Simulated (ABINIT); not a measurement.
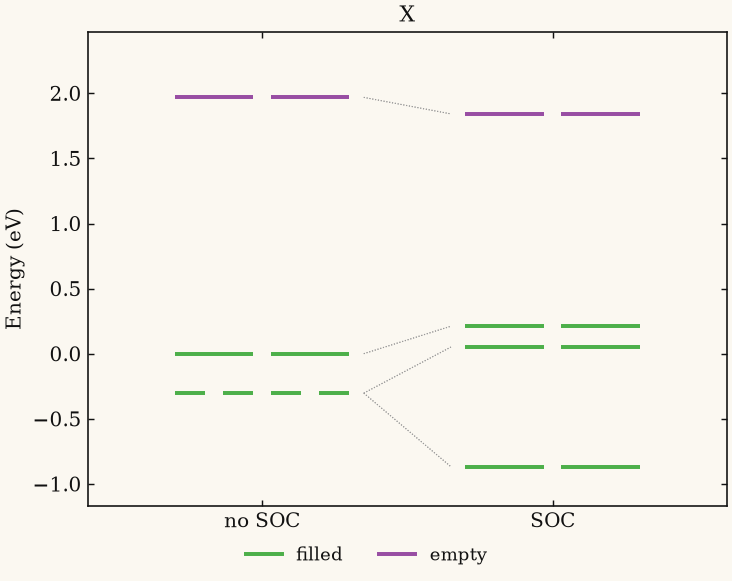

Levels at X, each bar one state with spin counted. Zero is the valence top without spin-orbit coupling, and the two sets are aligned on the mean of the six top valence states at X.

System: CsCl-type TlI, space group Pm-3m, 2 atoms in the cell; cubic a = 4.198 Å. Run without spin-orbit coupling: PBE, PseudoDojo NC SR PBE v0.4.1 standard, 4×4×4 k mesh, 707 eV cutoff, Fermi-Dirac smearing of 0.05 eV (ABINIT). Run with it: PBE, JTH PAW PBE v2.0, 4×4×4 k mesh, 517 eV cutoff, Fermi-Dirac smearing of 0.05 eV (ABINIT). Neither carries moments.

What happens to the direct gaps?

Answer. The direct gap goes from 1.97 to 1.63 eV at X.

And the smallest gap over all k points computed?

Answer. It narrows from 1.69 eV (valence top at X, conduction bottom at R) to 0.81 eV.

The two runs use different potential files, which adds a little to the differences. LDA, GGA and most meta-GGA functionals understate gaps.

Wall time of the runs with 2 atoms in the input: PBE single point, 11 s on one thread of Arm Neoverse V1; PBE single point with spin-orbit coupling, 33 s on one thread of Arm Neoverse V2. The times give a sense of scale, and aren't a controlled comparison. The hosts were shared with other jobs, which can slow a run.
